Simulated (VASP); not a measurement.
# A VASP study of Sb2Se3 (Antimonselite) (PBEsol + D3(BJ)): structure first, properties next, part 5 of 6

Aim: relax Sb2Se3 (Antimonselite) with PBEsol + D3(BJ), compute its properties on that cell and hold them against experiment. The start is a cell from a database of measured crystal structures.

VASP 6.6.1, plane waves and PAW; the level of theory is named at each step.

Still holding for the runs below: Spin-orbit coupling is off here; with elements this heavy it splits and shifts levels by tenths of an eV or more.

So far, gap on the k-mesh (eV): step 3 (relaxing cell and atoms (PBEsol + D3(BJ))) 0.798; step 4 (second relaxation) 0.798; step 7 (density of states (PBEsol + D3(BJ))) 0.663. The relaxed cell has a, b, c = 11.287, 3.935, 11.083 Å (conventional setting).

### 8. Optical spectrum (PBEsol + D3(BJ))

Level of this step: PBEsol with D3(BJ); plane waves and PAW (Sb, Se) (VASP).

LOPTICS sums transitions from filled to empty bands. NBANDS is raised for it.

Input file INCAR:

```
SYSTEM = Sb2Se3
PREC = Accurate
ENCUT = 400
EDIFF = 1E-06
NELM = 100
ISMEAR = 0
SIGMA = 0.05
LREAL = .FALSE.
ALGO = Normal
GGA = PS
IVDW = 12
NBANDS = 216
LORBIT = 11
LWAVE = .FALSE.
LCHARG = .FALSE.
KPAR = 8
LOPTICS = .TRUE.
NEDOS = 1500
CSHIFT = 0.1
```

Input file POSCAR:

```
Sb2Se3
1.0
   11.2865728857      0.0000000000      0.0000000000
    0.0000000000      3.9345489666      0.0000000000
    0.0000000000      0.0000000000     11.0825945471
Sb Se
8 12
Direct
    0.0108381039      0.2500000000      0.3285587884
    0.9891618961      0.7500000000      0.6714412116
    0.4891618961      0.7500000000      0.8285587884
    0.5108381039      0.2500000000      0.1714412116
    0.1580206535      0.7500000000      0.0396812602
    0.8419793465      0.2500000000      0.9603187398
    0.3419793465      0.2500000000      0.5396812602
    0.6580206535      0.7500000000      0.4603187398
    0.0575669966      0.2500000000      0.8665282758
    0.9424330034      0.7500000000      0.1334717242
    0.4424330034      0.7500000000      0.3665282758
    0.5575669966      0.2500000000      0.6334717242
    0.1299950235      0.7500000000      0.4452353566
    0.8700049765      0.2500000000      0.5547646434
    0.3700049765      0.2500000000      0.9452353566
    0.6299950235      0.7500000000      0.0547646434
    0.2201244390      0.2500000000      0.2027321866
    0.7798755610      0.7500000000      0.7972678134
    0.2798755610      0.7500000000      0.7027321866
    0.7201244390      0.2500000000      0.2972678134
```

Input file KPOINTS:

```
Automatic mesh
0
Gamma
3 8 3
0 0 0
```

PAW data sets: Sb and Se (PBE family, release 64).

Run with:

```
mpirun -np 8 vasp_std
```

What it wrote:

```text
[banner, memory and clock lines left out]
running    8 mpi-ranks, on    1 nodes
 distrk:  each k-point on    1 cores,    8 groups
 distr:  one band on    1 cores,    1 groups

 POSCAR found type information on POSCAR SbSe
 POSCAR found :  2 types and      20 ions
 [... a notice as in an earlier step ...]

 [... a notice as in an earlier step ...]

 [... a notice as in an earlier step ...]

 LDA part: xc-table for (Slater+PW92), standard interpolation
 POSCAR, INCAR and KPOINTS ok, starting setup
 FFT: planning ... GRIDC
 FFT: planning ... GRID_SOFT
 FFT: planning ... GRID
 WAVECAR not read
 entering main loop
       N       E                     dE             d eps       ncg     rms          rms(c)
DAV:   1     0.428542451503E+03    0.42854E+03   -0.29959E+04  8640   0.352E+02
DAV:   2    -0.521085477661E+02   -0.48065E+03   -0.43963E+03 10376   0.911E+01
DAV:   3    -0.892100315671E+02   -0.37101E+02   -0.36207E+02 10352   0.253E+01
DAV:   4    -0.895456543295E+02   -0.33562E+00   -0.33541E+00 10064   0.256E+00
DAV:   5    -0.895482108456E+02   -0.25565E-02   -0.25564E-02 10248   0.237E-01    0.126E+01
DAV:   6    -0.876406055677E+02    0.19076E+01   -0.30039E-01  9872   0.168E+00    0.766E+00
DAV:   7    -0.875761097446E+02    0.64496E-01   -0.61165E-01 10296   0.864E-01    0.267E+00
DAV:   8    -0.875608402816E+02    0.15269E-01   -0.30847E-02  9440   0.306E-01    0.484E-01
DAV:   9    -0.875607791709E+02    0.61111E-04   -0.58287E-03  9608   0.112E-01    0.175E-01
DAV:  10    -0.875609044323E+02   -0.12526E-03   -0.46601E-04  9984   0.297E-02    0.788E-02
DAV:  11    -0.875609698712E+02   -0.65439E-04   -0.92312E-05  9912   0.129E-02    0.175E-02
DAV:  12    -0.875609711457E+02   -0.12744E-05   -0.37883E-06 10160   0.342E-03    0.808E-03
DAV:  13    -0.875609736612E+02   -0.25156E-05   -0.32217E-06  9560   0.230E-03    0.352E-03
DAV:  14    -0.875609743106E+02   -0.64934E-06   -0.24448E-07  7080   0.684E-04
   1 F= -.95486334E+02 E0= -.95486334E+02  d E =-.207385E-12
 optical routines
 imaginary and real dielectric function
 recalculating local potential from charge density
 direction            1
 direction            2
 direction            3
```

The job ended after 5 min (8 MPI ranks of AMD EPYC 7R43, shared host; peak memory 12 GiB).

OUTCAR, selected parts (step 8):

```text
   k-points           NKPTS =     20   k-points in BZ     NKDIM =     20   number of bands    NBANDS=    216

   NELECT =     112.0000    total number of electrons

 E-fermi :   5.9303

 k-point     1 :       0.0000    0.0000    0.0000
  band No.  band energies     occupation
    ...
     52       5.0440      2.00000
     53       5.1225      2.00000
     54       5.4684      2.00000
     55       5.6198      2.00000
     56       5.6483      2.00000
     57       6.4463      0.00000
     58       6.8777      0.00000
     59       6.9778      0.00000
     60       7.2206      0.00000
     61       7.2953      0.00000
    ...

 Edisp (eV)   -7.92536

  Total      -0.36518     0.08048     0.22859     0.00000     0.00000     0.00000
  in kB      -1.18883     0.26199     0.74417     0.00000     0.00000     0.00000
  external pressure =       -0.06 kB  Pullay stress =        0.00 kB

 POSITION                                       TOTAL-FORCE (eV/Angst)
 -----------------------------------------------------------------------------------
      0.12233      0.98364      3.64128        -0.012012      0.000000      0.004532
     11.16425      2.95091      7.44131         0.012012      0.000000     -0.004532
      5.52096      2.95091      9.18258         0.012012      0.000000      0.004532
      5.76561      0.98364      1.90001        -0.012012      0.000000     -0.004532
      1.78351      2.95091      0.43977         0.001044      0.000000     -0.014316
      9.50306      0.98364     10.64282        -0.001044      0.000000      0.014316
      3.85977      0.98364      5.98107        -0.001044     -0.000000     -0.014316
      7.42680      2.95091      5.10153         0.001044      0.000000      0.014316
      0.64973      0.98364      9.60338         0.008696     -0.000000      0.006623
     10.63684      2.95091      1.47921        -0.008696     -0.000000     -0.006623
      4.99355      2.95091      4.06208        -0.008696     -0.000000      0.006623
      6.29302      0.98364      7.02051         0.008696     -0.000000     -0.006623
      1.46720      2.95091      4.93436         0.003821      0.000000      0.017314
      9.81937      0.98364      6.14823        -0.003821      0.000000     -0.017314
      4.17609      0.98364     10.47566        -0.003821     -0.000000      0.017314
      7.11048      2.95091      0.60693         0.003821      0.000000     -0.017314
      2.48445      0.98364      2.24680        -0.000169     -0.000000     -0.004143
      8.80212      2.95091      8.83580         0.000169     -0.000000      0.004143
      3.15884      2.95091      7.78810         0.000169     -0.000000     -0.004143
      8.12774      0.98364      3.29450        -0.000169     -0.000000      0.004143
 -----------------------------------------------------------------------------------
    total drift:                                0.000000     -0.000000      0.000000

  FREE ENERGIE OF THE ION-ELECTRON SYSTEM (eV)
  ---------------------------------------------------
  free  energy   TOTEN  =       -95.4863343468 eV

  energy  without entropy=      -95.4863343468  energy(sigma->0) =      -95.48633435

 plasma frequency squared (from intraband transitions) (eV^2)
  --------------------------------------------------------------------------------------
       0.000       0.000       0.000
       0.000       0.000       0.000
       0.000       0.000       0.000

[... 10 parts as in an earlier step ...]

[... 6 further parts left out ...]
```

With so small a gap the low-energy part of the spectrum hangs on the few k-points near the gap and is not converged. These are independent-particle spectra without excitons or local fields, and fine structure depends on the mesh and on CSHIFT.

Numbers from this step:

| Property | Result |
| --- | --- |
| bands | 216 |
| Fermi energy | 5.930 eV |
| pressure | -0.006089 GPa |

The imaginary dielectric function has structure finer than the step of the table below, so its rows give means over 2.5 eV, whole bins alone (the curve runs from 0 to 25.0 eV). Peaks (eV: height): xx 2.49: 32.4; yy 2.17: 50.9; zz 2.23: 47.9.

Imaginary dielectric function against photon energy; means over each step:

| photon energy (eV) | xx | yy | zz |
| --- | --- | --- | --- |
| 2.5 | 23.3 | 29.7 | 31.3 |
| 5.0 | 9.14 | 6.88 | 6.20 |
| 7.5 | 4.08 | 4.06 | 3.69 |
| 10.0 | 2.55 | 2.31 | 2.34 |
| 12.5 | 0.906 | 0.977 | 0.951 |
| 15.0 | 0.514 | 0.541 | 0.543 |
| 17.5 | 0.318 | 0.344 | 0.318 |
| 20.0 | 0.186 | 0.198 | 0.193 |
| 22.5 | 0.0990 | 0.102 | 0.0986 |

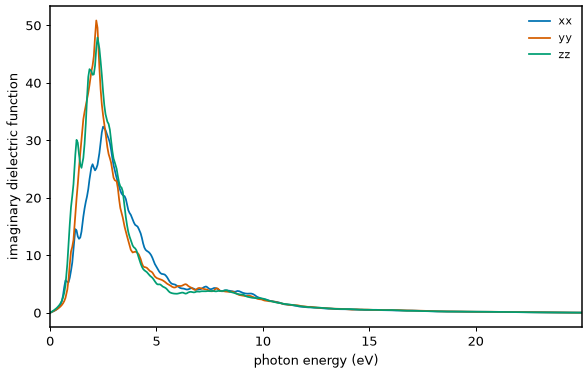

Imaginary dielectric function, plotted against photon energy.

Table of real dielectric function by photon energy:

| photon energy (eV) | xx | yy | zz |
| --- | --- | --- | --- |
| 0 | 25.6 | 30.9 | 34.4 |
| 1 | 30.9 | 41.2 | 44.7 |
| 2 | 21.4 | 21.6 | 19.8 |
| 3 | -0.536 | -7.73 | -8.90 |
| 4 | -5.11 | -6.42 | -9.75 |
| 5 | -6.03 | -4.60 | -5.99 |
| 6 | -3.57 | -2.24 | -2.73 |
| 7 | -1.67 | -1.83 | -1.52 |
| 8 | -1.99 | -2.02 | -1.51 |
| 9 | -2.18 | -2.10 | -2.01 |
| 10 | -2.39 | -2.11 | -2.02 |
| 11 | -2.02 | -1.78 | -1.78 |
| 12 | -1.50 | -1.41 | -1.40 |
| 13 | -1.09 | -1.04 | -1.02 |
| 14 | -0.762 | -0.757 | -0.720 |
| 15 | -0.523 | -0.520 | -0.507 |
| 16 | -0.368 | -0.347 | -0.351 |
| 17 | -0.255 | -0.241 | -0.241 |
| 18 | -0.138 | -0.145 | -0.133 |
| 19 | -0.00390 | -0.0170 | -0.00306 |
| 20 | 0.0861 | 0.0828 | 0.0919 |
| 21 | 0.158 | 0.143 | 0.160 |
| 22 | 0.213 | 0.209 | 0.209 |
| 23 | 0.283 | 0.281 | 0.283 |
| 24 | 0.346 | 0.343 | 0.348 |

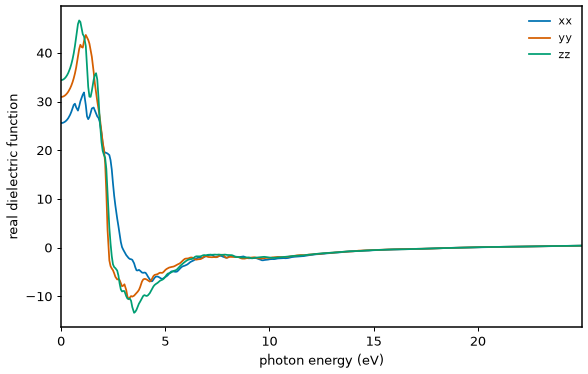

Real dielectric function against photon energy.

The mean of ε2 over directions passes 5 % of its top at 0.61 eV, against a least direct gap of 0.73 eV on this mesh; what lies under the gap is the tail of the broadening by CSHIFT.

[end of part 5 of 6]

[Lines on the potential files, build, host, timing and source positions are cut from VASP's logs without a mark.]

[Logs are printed without paths, hosts, clocks, repeated set-up lines and the standing remarks that a program may print on its own settings, such as how far it seeks lower states.]

[Hosts, paths, dates, database ids (printed as entryN), source tags and the programs' standing remarks are cut or masked in the printed files.]

[A measured line is paired with the nearest computed mode of its activity, which favours agreement.]

[In band tables of VASP the shares of atoms and orbitals are scaled to a sum of 1 inside the atoms' spheres.]
